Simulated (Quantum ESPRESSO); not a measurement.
## Barium: heat capacity C_V against temperature, fitted and tested on a withheld row

The database entry behind the starting cell differs from later determinations by our own check (0.1 to 0.3 % short, probably kX units), so it need not match the best structure at ambient conditions.

System: Barium, 1 Ba in the cell, space group Im-3m. Cell as run: a = 4.131, b = 4.131, c = 4.131 Å, angles 70.5, 109.5, 70.5°, 1 atoms. From the study “Barium (Im-3m): from the cell to the phonon bands”.

Method: DFT LDA, scalar-relativistic, plane waves, PseudoDojo norm-conserving pseudopotentials (Quantum ESPRESSO 7.5). Settings shared by all rows: cutoff 63 Ry, 12×12×12 k-mesh, Marzari-Vanderbilt occupations, smearing width 0.02 Ry, 4×4×4 q-mesh, acoustic sum rule “simple”, DOS mesh 13×13×13. These are harmonic frequencies at zero temperature: anharmonic shifts and linewidths and thermal expansion are left out. Spin-orbit coupling is left out, which can matter for the heavy elements here.

Harmonic thermodynamic functions per atom, summed over the density of states scaled to three modes an atom; melting is ignored.

The table, with one value held back:

| temperature (K) | heat capacity C_V (J/mol-atom/K) |
| --- | --- |
| 0 | 0.00 |
| 50 | 20.40 |
| 100 | 23.66 |
| 200 | 24.61 |
| 300 | ? |
| 400 | 24.86 |
| 500 | 24.89 |
| 600 | 24.91 |
| 700 | 24.92 |
| 800 | 24.92 |
| 900 | 24.93 |
| 1000 | 24.93 |

**Question.** What heat capacity C_V should the row at temperature = 300 K hold? Fit a suitable law to the other rows.

**Law.** At high temperature the harmonic heat capacity approaches 3R as C_V = 3R (1 − Θ²/20T² + b/T⁴), a parabola in 1/T², with Θ the second-moment Debye temperature. Only rows above 0.85 × 3R are used. In symbols, C_V = c0 + c1 w + c2 w², w = 10⁴/T², with heat capacity C_V in J/mol-atom/K.

**Fit.** Least squares on 9 rows gives c0 = 24.9451, c1 = -1.3588 and c2 = 0.073656.

| temperature (K) | w | computed | fit | computed − fit |
| --- | --- | --- | --- | --- |
| 100 | 1 | 23.66 | 23.660 | 0.000 |
| 200 | 0.25 | 24.61 | 24.610 | 0.000 |
| 400 | 0.0625 | 24.86 | 24.860 | 0.000 |
| 500 | 0.04 | 24.89 | 24.891 | -0.001 |
| 600 | 0.027778 | 24.91 | 24.907 | 0.003 |
| 700 | 0.020408 | 24.92 | 24.917 | 0.003 |
| 800 | 0.015625 | 24.92 | 24.924 | -0.004 |
| 900 | 0.012346 | 24.93 | 24.928 | 0.002 |
| 1000 | 0.01 | 24.93 | 24.932 | -0.002 |

The intercept, 24.95, stands against 3R = 24.94 J/(mol K). From the linear term, Θ = √(−20 × 10⁴ c1 / c0) = 104 K.

**Prediction.** At temperature = 300 K, w = 0.11111, so the law predicts 24.795 J/mol-atom/K. The computed value is 24.80 J/mol-atom/K, within one unit of its last digit of the prediction. The row lies between fitted rows, so this is an interpolation. The miss is of the size of the rounding of the printed values.

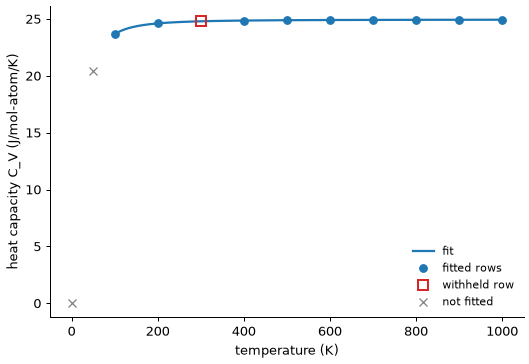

The rows, the fitted law and the withheld row.

Measured cost of this study's runs, whether or not they are used above (LDA, Ba, 1 atom, k-mesh 12×12×12, cutoff 63 Ry), on shared hosts:

| program | run | q-mesh | hardware | wall time |
| --- | --- | --- | --- | --- |
| Quantum ESPRESSO's pw.x | SCF | – | 4 MPI ranks of Arm Neoverse V2 | 6.8 s |
| Quantum ESPRESSO's ph.x | phonons by linear response | 4×4×4 | 4 MPI ranks of Arm Neoverse V2 | 31 min |
| Quantum ESPRESSO's matdyn.x | phonon density of states | 4×4×4 | 1 thread of Arm Neoverse V2 | 0.79 s |

Each time is that of one step. Some steps read the files of earlier runs, which need not all be listed here.

[Hosts, paths, dates, database ids (printed as entryN), source tags and the programs' standing remarks are cut or masked in the printed files.]
